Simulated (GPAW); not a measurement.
# Migration path: V_Be in Be₂C

A Be vacancy in Be₂C (Fm3̄m), in a supercell of 48 atoms. A path for a Be atom between two relaxed sites was found by the nudged elastic band method with five images, the highest of which climbs to the saddle (PBE, GPAW). Points are images; the line only guides the eye.

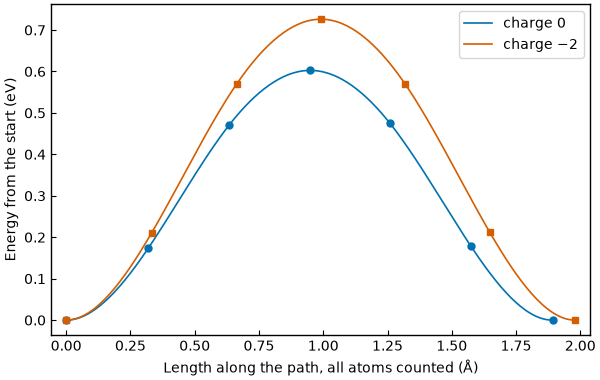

The hop is easiest in charge state 0 and hardest in −2. The barrier in charge state 0 is 0.60 eV, the same both ways to within 0.01 eV. The barrier in charge state −2 is 0.73 eV, the same both ways to within 0.01 eV. With an assumed attempt frequency of 10¹³ per second, that means about 8.4 × 10⁶ hops per second at 500 K in charge state 0. Charged cells stand in a uniform background. The host's structure is taken as given; whether Be₂C has it at room conditions isn't tested.

Values given without a source come from calculations.

Measured cost of the runs behind these results (GPAW, relaxation, PBE, Be31C16, 47 atoms), all on 8 MPI ranks of Arm Neoverse V2, shared host:

| charge | wall time |
| --- | --- |
| -2 | 2.2 min |
| 0 | 2.4 min |
